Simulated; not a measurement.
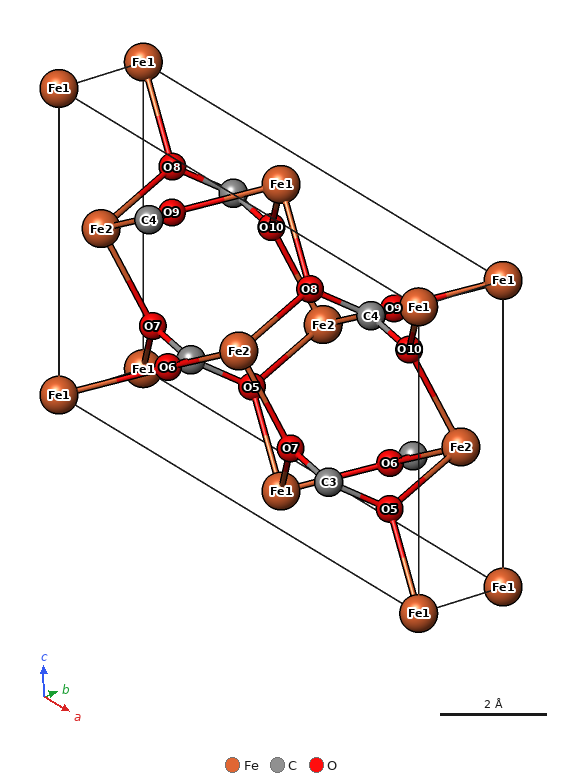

*The starting structure (ball-and-stick view of the cell 2 times as large as that of the calculation, set on its symmetry axes, seen slightly off an axis; atoms are numbered from 1 in the order of the input).*

## Geometry relaxation, with input and output: FeCO3 (part 1 of 3)

FeCO3 (C2/c, 10 atoms in the cell), computed with DFT PBE+U, scalar-relativistic, plane waves, PAW, Ueff = 4 eV on Fe d, spin-polarised.

The structure derives from an entry of the Crystallography Open Database. Figures and captions count atoms from 1; the log counts them from 0 in places.

Input
```yaml
crystal:
  lattice:
    - [2.3826010978, 1.3755953852, 5.1470353678]
    - [-2.3679082617, 1.4059776472, 5.1322884974]
    - [0.0336582288, -2.753657532, 5.1322884974]
  atoms:
    - { symbol: Fe, position: [0.0, 0.0, 0.0], spin: 3.82 }
    - { symbol: Fe, position: [0.5, 0.5, 0.5], spin: 3.82 }
    - { symbol: C, position: [0.25, 0.2510892726, 0.2489107274] }
    - { symbol: C, position: [0.75, 0.7489107274, 0.7510892726] }
    - { symbol: O, position: [0.5260499402, 0.9778552364, 0.246615224] }
    - { symbol: O, position: [0.25, 0.5236575606, 0.9763424394] }
    - { symbol: O, position: [0.9739500598, 0.253384776, 0.5221447636] }
    - { symbol: O, position: [0.4739500598, 0.0221447636, 0.753384776] }
    - { symbol: O, position: [0.75, 0.4763424394, 0.0236575606] }
    - { symbol: O, position: [0.0260499402, 0.746615224, 0.4778552364] }
basis:
  ecutwfc: 420
  ecutrho_ratio: 4
kpoints:
  mp_grid: { grid: [6, 6, 6] }
hamiltonian:
  xc: pbe
  hubbard:
    sites:
      - { species: Fe, l: d, u_eff: 4.0, starting_ns: start.occupation_matrices }
    ns_hold: { iters: 6 }
scf:
  occupations: { method: gaussian, width: 0.05 }
  lower_state_search: "off"
output:
  forces: true
  stress: true
  eigenvalues: true
  populations: true
magnetization:
  spin_polarized: true
relax:
  f_tol: 0.04
  max_steps: 40
  cell: { stress_tol: 0.4, fix: [volume] }
```

Launched with:
```bash
dft run input.yaml --threads 4 --pin off --max-ram 10240MiB --backend cpu --events-out ev --progress --plain --runs-dir out
```

What the program printed
```
Fe: projections on atomic orbitals take those of the free atom [Ne] 3s2 3p6 3d6 4s2, of charge +0.00 (hamiltonian.pseudopotentials.projection_atoms); the dataset's partial waves leave at most 1.1e-6 of an orbital's norm unspanned inside its sphere
C: projections on atomic orbitals take those of the free atom [He] 2s2 2p2, of charge +0.00 (hamiltonian.pseudopotentials.projection_atoms); the dataset's partial waves leave at most 3.7e-9 of an orbital's norm unspanned inside its sphere
O: projections on atomic orbitals take those of the free atom [He] 2s2 2p4, of charge +0.00 (hamiltonian.pseudopotentials.projection_atoms); the dataset's partial waves leave at most 1.9e-8 of an orbital's norm unspanned inside its sphere
hamiltonian.hubbard.sites[].starting_ns: atoms 0, 1 take their starting occupation matrices from start.occupation_matrices, whose run converged (SHA-256 )
Engine: dft, aarch64-unknown-linux-gnu
Pseudopotentials: kind: paw
Pseudopotential: Fe, paw, valence charge 16, recommended cutoff 420 eV (normal), Fe.paw
Pseudopotential: C, paw, valence charge 4, recommended cutoff 420 eV (normal), C.paw
Pseudopotential: O, paw, valence charge 6, recommended cutoff 420 eV (normal), O.paw
Functional definition: PBE
  parameter kappa = 0.804
  parameter beta = 0.06672455060314922
  exchange = pbe_x(kappa = kappa, mu = beta*pi^2/3)
  correlation = pbe_c(beta = beta)
Crystal: 10 atoms, lattice volume = 101.137 Å³
Basis set: ecut = 420 eV, 1963 PW (Γ), exchange–correlation on 80×80×80 points (8 copies of the dense FFT grid, shifted against one another)
Bands: 52, of which v1, the nominal top of the filled ones, is band 38 counted from 1 (37 counted from 0)
Symmetry: 4 space group operations
Space group: C2/c (ITA 15), of the structure as read, at distance tolerance 4.7e-5 Å
Magnetic group: BNS 15.85 (UNI 92), of the structure as read, at distance tolerance 4.7e-5 Å
k-points: 68 of 216
Non-local potential: Fe, projectors of the file, l = 0: 3, l = 1: 2, l = 2: 3, l = 3: 1
Non-local potential: C, projectors of the file, l = 0: 2, l = 1: 2, l = 2: 1
Non-local potential: O, projectors of the file, l = 0: 2, l = 1: 2, l = 2: 1
PAW form: soft (Blöchl's): semilocal exchange-correlation on the pseudo side does not see the compensation charge
PAW one-centre angular grid: Fe, 590 points (default); XC on 64 Gauss nodes
PAW one-centre angular grid: C, 110 points (default); XC on 64 Gauss nodes
PAW one-centre angular grid: O, 110 points (default); XC on 64 Gauss nodes
Initial density: superposition of atomic densities (chi_scale 0.1, normalization cell, long waves kept (reshape's long-wave potential 0.03 eV rms))
Starting moments: Σ|m| = 7.64 μB on 2 of 10 sites
Initial wavefunctions: pseudopotential atomic-orbital guess
Functional: x = pbe(κ = 0.804, μ = 0.2195149727645171), c = pbe(β = 0.06672455060314922)
SCF iter   1: F=—  HF=-12872.765947 eV  |F-HF|=—  |Δ(HF+E_count)|=         —  Δρ=2.87e-1 (↑8.97e-2 ↓2.87e-1)  dr2=1.49e2  dr2_m=9.97e0  M=4.428 μB ∫|m|=4.440 μB  β_m=0.30  ethr=3.10e-3  ⟨swp⟩=6.6  Hψ=27177  notcnv=0  defer=15
preconditioner: auto → Kerker (q_TF=auto, 2.601 Å⁻¹)  [metal: Δε(μ)=0.002 eV  Ē_g=14.511 eV  σ=0.050 eV  W_gap=0.02  n_scr=28 (ndim 8)  ℏωp=28.6 eV  f_vac=0.000  D(μ)=9.65/eV (n_scr^D=120)]
spin=Collinear: Kerker preconditioning applied to the charge; magnetization (m = ρ↑ − ρ↓) channel mixes plain (no charge-response kernel on spin).
SCF iter   2: F=—  HF=-12864.412354 eV  |F-HF|=—  |Δ(HF+E_count)|=    8.35e0  Δρ=9.68e-2 (↑6.06e-2 ↓9.68e-2)  dr2=9.40e0  dr2_m=2.15e0  M=8.000 μB ∫|m|=8.001 μB  β_m=1.00  ethr=3.10e-3  ⟨swp⟩=3.9  Hψ=17196  notcnv=0  defer=874
preconditioner: auto → Resta (q_TF=auto, 2.601 Å⁻¹)  ε∞=4.6  [insulator: Δε(μ)=3.328 eV  Ē_g=15.166 eV  σ=0.050 eV  W_gap=1.00  n_scr=28 (ndim 8)  ℏωp=28.6 eV  f_vac=0.000  D(μ)=0.00/eV (n_scr^D=0)  ε∞_Penn≈4.6]
spin=Collinear: Resta preconditioning applied to the charge; magnetization (m = ρ↑ − ρ↓) channel mixes plain (no charge-response kernel on spin).
SCF iter   3: F=—  HF=-12862.405873 eV  |F-HF|=—  |Δ(HF+E_count)|=    2.01e0  Δρ=3.87e-2 (↑3.87e-2 ↓3.83e-2)  dr2=2.92e0  dr2_m=9.15e-3  M=8.000 μB ∫|m|=8.008 μB  β_m=1.00  ethr=3.10e-3  ⟨swp⟩=3.1  Hψ=13816  notcnv=0  defer=803
SCF iter   4: F=—  HF=-12862.531034 eV  |F-HF|=—  |Δ(HF+E_count)|=   1.25e-1  Δρ=1.65e-2 (↑1.65e-2 ↓1.52e-2)  dr2=5.12e-1  dr2_m=7.70e-3  M=8.000 μB ∫|m|=8.009 μB  β_m=0.30  ethr=3.10e-3  ⟨swp⟩=2.8  Hψ=14259  notcnv=0  defer=794
Mixer restart at iter 4: flushing history
spin-set hold released at iteration 4 (site moments contracting): the magnetisation degrees of freedom join the quasi-Newton model from the next iteration; the mixer history was flushed
SCF iter   5: F=—  HF=-12862.780958 eV  |F-HF|=—  |Δ(HF+E_count)|=   2.50e-1  Δρ=1.06e-2 (↑1.06e-2 ↓9.83e-3)  dr2=2.06e-1  dr2_m=3.15e-3  M=8.000 μB ∫|m|=8.010 μB  β_m=0.57  ethr=6.74e-4  ⟨swp⟩=2.1  Hψ=8309  notcnv=0  defer=794
SCF iter   6: F=—  HF=-12863.104730 eV  |F-HF|=—  |Δ(HF+E_count)|=   3.24e-1  Δρ=3.86e-3 (↑3.86e-3 ↓3.50e-3)  dr2=3.44e-2  dr2_m=7.73e-4  M=8.000 μB ∫|m|=8.011 μB  β_m=0.59  ethr=2.71e-4  ⟨swp⟩=2.5  Hψ=14423  notcnv=0  defer=786
SCF iter   7: F=—  HF=-12863.115589 eV  |F-HF|=—  |Δ(HF+E_count)|=   1.09e-2  Δρ=1.03e-3 (↑9.76e-4 ↓1.03e-3)  dr2=3.07e-3  dr2_m=3.00e-5  M=8.000 μB ∫|m|=8.012 μB  β_m=0.59  ethr=4.53e-5  ⟨swp⟩=2.0  Hψ=12487  notcnv=0  defer=786
Mixer restart at iter 7: flushing history
SCF iter   8: F=—  HF=-12863.118315 eV  |F-HF|=—  |Δ(HF+E_count)|=         —  Δρ=2.80e-4 (↑2.80e-4 ↓2.65e-4)  dr2=3.56e-4  dr2_m=4.27e-6  M=8.000 μB ∫|m|=8.011 μB  β_m=0.59  ethr=4.04e-6  ⟨swp⟩=2.5  Hψ=11391  notcnv=0  defer=785
SCF iter   9: F=—  HF=-12863.118537 eV  |F-HF|=—  |Δ(HF+E_count)|=   2.23e-4  Δρ=1.78e-4 (↑1.78e-4 ↓1.64e-4)  dr2=1.36e-4  dr2_m=9.55e-7  M=8.000 μB ∫|m|=8.011 μB  β_m=0.79  ethr=4.68e-7  ⟨swp⟩=2.3  Hψ=9247  notcnv=0  defer=785
SCF iter  10: F=—  HF=-12863.118704 eV  |F-HF|=—  |Δ(HF+E_count)|=   1.67e-4  Δρ=1.20e-4 (↑1.08e-4 ↓1.20e-4)  dr2=4.41e-5  dr2_m=1.86e-7  M=8.000 μB ∫|m|=8.011 μB  β_m=0.70  ethr=1.79e-7  ⟨swp⟩=2.0  Hψ=10182  notcnv=0  defer=785
SCF iter  11: F=—  HF=-12863.118707 eV  |F-HF|=—  |Δ(HF+E_count)|=   2.89e-6  Δρ=2.18e-5 (↑1.49e-5 ↓2.18e-5)  dr2=7.73e-7  dr2_m=8.36e-8  M=8.000 μB ∫|m|=8.011 μB  β_m=0.85  ethr=5.81e-8  ⟨swp⟩=2.0  Hψ=10245  notcnv=0  defer=785
SCF iter  12: F=—  HF=-12863.118709 eV  |F-HF|=—  |Δ(HF+E_count)|=   2.08e-6  Δρ=1.99e-5 (↑1.99e-5 ↓1.86e-5)  dr2=6.62e-7  dr2_m=6.20e-8  M=8.000 μB ∫|m|=8.011 μB  β_m=0.84  ethr=1.02e-9  ⟨swp⟩=2.0  Hψ=11455  notcnv=0  defer=785
SCF iter  13: F=—  HF=-12863.118709 eV  |F-HF|=—  |Δ(HF+E_count)|=   2.35e-7  Δρ=1.24e-5 (↑8.90e-6 ↓1.24e-5)  dr2=1.09e-7  dr2_m=3.20e-8  M=8.000 μB ∫|m|=8.011 μB  β_m=0.92  ethr=8.71e-10  ⟨swp⟩=2.0  Hψ=11455  notcnv=0  defer=785
SCF iter  14: F=-12863.118710 eV  HF=-12863.118710 eV  |F-HF|=6.93e-8  |Δ(HF+E_count)|=   2.65e-7  Δρ=8.84e-6 (↑2.27e-6 ↓8.84e-6)  dr2=2.71e-8  dr2_m=1.71e-8  M=8.000 μB ∫|m|=8.011 μB  ethr=1.32e-10  ⟨swp⟩=14.5  Hψ=34303  notcnv=0
SCF 1 converged in 14 iterations: F = -12863.118710 eV  dr2 = 2.71e-8
  greatest PAW one-centre occupation: 1.005 electrons in one spin orbital (limit 2), on the Fe atom at site 0 (counted from 0), in its partial waves of l = 1
relax step   1: F+E_penalty+E_count = -12863.11870968 eV  Δ(F+E_penalty+E_count) = +0.000e0 eV  max|allowed force component| = 7.691e-1 eV/Å  Δτ_max = 0.0000 Å  P = -1.486 GPa  Ω = 101.137 Å³  fix = [volume]  reactions: volume -1.486 GPa  (14 SCF iters, dr2 threshold 1.00e-7 eV, accepted)
Basis set: ecut = 420 eV, 1953 PW (Γ), exchange–correlation on 80×80×80 points (8 copies of the dense FFT grid, shifted against one another)
Initial density: handed on by an earlier stage of this run
Starting moments: Σ|m| = 7.64 μB on 2 of 10 sites; this step starts from the density that it was given
Initial wavefunctions: those handed on with the density
iter 1 solved again at ethr=5.99e-6 eV; its pass at ethr=3.10e-3 eV (dr2=4.55e-3 eV) is discarded
SCF iter   1: F=—  HF=-12863.147485 eV  |F-HF|=—  |Δ(HF+E_count)|=         —  Δρ=1.64e-3 (↑1.36e-3 ↓1.64e-3)  dr2=4.76e-3  dr2_m=2.07e-4  M=8.000 μB ∫|m|=8.011 μB  β_m=0.30  ethr=5.99e-6  ⟨swp⟩=2.9  Hψ=35157  notcnv=0
preconditioner: auto → Resta (q_TF=auto, 2.601 Å⁻¹)  ε∞=4.6  [insulator: Δε(μ)=3.238 eV  Ē_g=15.062 eV  σ=0.050 eV  W_gap=1.00  n_scr=28 (ndim 8)  ℏωp=28.6 eV  f_vac=0.029  D(μ)=0.00/eV (n_scr^D=0)  ε∞_Penn≈4.6]
spin=Collinear: Resta preconditioning applied to the charge; magnetization (m = ρ↑ − ρ↓) channel mixes plain (no charge-response kernel on spin).
SCF iter   2: F=—  HF=-12863.146805 eV  |F-HF|=—  |Δ(HF+E_count)|=   6.80e-4  Δρ=1.01e-3 (↑8.50e-4 ↓1.01e-3)  dr2=1.61e-3  dr2_m=1.02e-4  M=8.000 μB ∫|m|=8.011 μB  β_m=0.49  ethr=5.99e-6  ⟨swp⟩=1.0  Hψ=7140  notcnv=0
SCF iter   3: F=—  HF=-12863.146757 eV  |F-HF|=—  |Δ(HF+E_count)|=   4.80e-5  Δρ=2.64e-4 (↑2.26e-4 ↓2.64e-4)  dr2=7.23e-5  dr2_m=9.04e-6  M=8.000 μB ∫|m|=8.011 μB  β_m=0.61  ethr=2.11e-6  ⟨swp⟩=2.1  Hψ=10993  notcnv=0
SCF iter   4: F=—  HF=-12863.146788 eV  |F-HF|=—  |Δ(HF+E_count)|=   3.17e-5  Δρ=7.27e-5 (↑6.75e-5 ↓7.27e-5)  dr2=1.17e-5  dr2_m=6.00e-7  M=8.000 μB ∫|m|=8.011 μB  β_m=0.76  ethr=9.52e-8  ⟨swp⟩=2.2  Hψ=10743  notcnv=0
SCF iter   5: F=—  HF=-12863.146793 eV  |F-HF|=—  |Δ(HF+E_count)|=   4.72e-6  Δρ=2.66e-5 (↑2.45e-5 ↓2.66e-5)  dr2=1.81e-6  dr2_m=7.60e-9  M=8.000 μB ∫|m|=8.011 μB  β_m=0.78  ethr=1.55e-8  ⟨swp⟩=2.0  Hψ=11187  notcnv=0
SCF iter   6: F=—  HF=-12863.146793 eV  |F-HF|=—  |Δ(HF+E_count)|=   9.42e-8  Δρ=8.09e-6 (↑8.09e-6 ↓6.26e-6)  dr2=1.69e-7  dr2_m=3.83e-9  M=8.000 μB ∫|m|=8.011 μB  β_m=0.79  ethr=2.39e-9  ⟨swp⟩=2.0  Hψ=10926  notcnv=0
SCF iter   7: F=—  HF=-12863.146793 eV  |F-HF|=—  |Δ(HF+E_count)|=   1.02e-7  Δρ=4.97e-6 (↑4.97e-6 ↓4.91e-6)  dr2=6.73e-8  dr2_m=6.42e-10  M=8.000 μB ∫|m|=8.011 μB  β_m=0.79  ethr=2.23e-10  ⟨swp⟩=4.9  Hψ=28327  notcnv=0
Mixer restart at iter 7: flushing history
SCF iter   8: F=—  HF=-12863.146794 eV  |F-HF|=—  |Δ(HF+E_count)|=         —  Δρ=5.27e-6 (↑5.07e-6 ↓5.27e-6)  dr2=7.01e-8  dr2_m=1.35e-9  M=8.000 μB ∫|m|=8.011 μB  β_m=0.79  ethr=8.86e-11  ⟨swp⟩=1.0  Hψ=7072  notcnv=0
SCF iter   9: F=—  HF=-12863.146826 eV  |F-HF|=—  |Δ(HF+E_count)|=   3.21e-5  Δρ=9.80e-5 (↑3.93e-6 ↓9.80e-5)  dr2=2.12e-6  dr2_m=2.23e-6  M=8.000 μB ∫|m|=8.011 μB  β_m=0.90  ethr=8.86e-11  ⟨swp⟩=4.1  Hψ=20802  notcnv=0
SCF iter  10: F=—  HF=-12863.146847 eV  |F-HF|=—  |Δ(HF+E_count)|=   2.12e-5  Δρ=1.06e-4 (↑3.85e-6 ↓1.06e-4)  dr2=2.69e-6  dr2_m=2.58e-6  M=8.000 μB ∫|m|=8.011 μB  β_m=0.11  ethr=8.86e-11  ⟨swp⟩=3.4  Hψ=15145  notcnv=0
SCF iter  11: F=—  HF=-12863.146850 eV  |F-HF|=—  |Δ(HF+E_count)|=   2.95e-6  Δρ=5.20e-5 (↑3.94e-6 ↓5.20e-5)  dr2=7.57e-7  dr2_m=6.21e-7  M=8.000 μB ∫|m|=8.011 μB  β_m=0.29  ethr=8.86e-11  ⟨swp⟩=1.7  Hψ=23525  notcnv=0
SCF iter  12: F=—  HF=-12863.146879 eV  |F-HF|=—  |Δ(HF+E_count)|=   2.95e-5  Δρ=2.01e-5 (↑4.96e-6 ↓2.01e-5)  dr2=2.19e-7  dr2_m=8.64e-8  M=8.000 μB ∫|m|=8.011 μB  β_m=0.74  ethr=8.86e-11  ⟨swp⟩=6.0  Hψ=29330  notcnv=0
SCF iter  13: F=-12863.146891 eV  HF=-12863.146891 eV  |F-HF|=7.31e-8  |Δ(HF+E_count)|=   1.12e-5  Δρ=1.10e-5 (↑3.57e-6 ↓1.10e-5)  dr2=6.05e-8  dr2_m=2.61e-8  M=8.000 μB ∫|m|=8.011 μB  ethr=8.86e-11  ⟨swp⟩=5.9  Hψ=29016  notcnv=0
SCF 2 converged in 13 iterations: F = -12863.146891 eV  dr2 = 6.05e-8
  greatest PAW one-centre occupation: 1.005 electrons in one spin orbital (limit 2), on the Fe atom at site 1 (counted from 0), in its partial waves of l = 1
relax step   2: F+E_penalty+E_count = -12863.14689070 eV  Δ(F+E_penalty+E_count) = -2.818e-2 eV  max|allowed force component| = 2.506e-1 eV/Å  Δτ_max = 0.0033 Å  P = +0.462 GPa  Ω = 101.137 Å³  energy of the carried Pulay correction = -2.557e-16 eV  fix = [volume]  reactions: volume +0.462 GPa  (13 SCF iters, dr2 threshold 1.00e-6 eV, accepted)
iter 1 solved again at ethr=1.92e-6 eV; its pass at ethr=3.10e-3 eV (dr2=1.46e-3 eV) is discarded
```

The PBE+U fixed-volume relaxation behind this (10 atoms in its input) needed 82 s on 4 threads of Arm Neoverse V2, with a peak memory of 0.99 GiB. The host was shared, so the time is rough. The program was a development build.
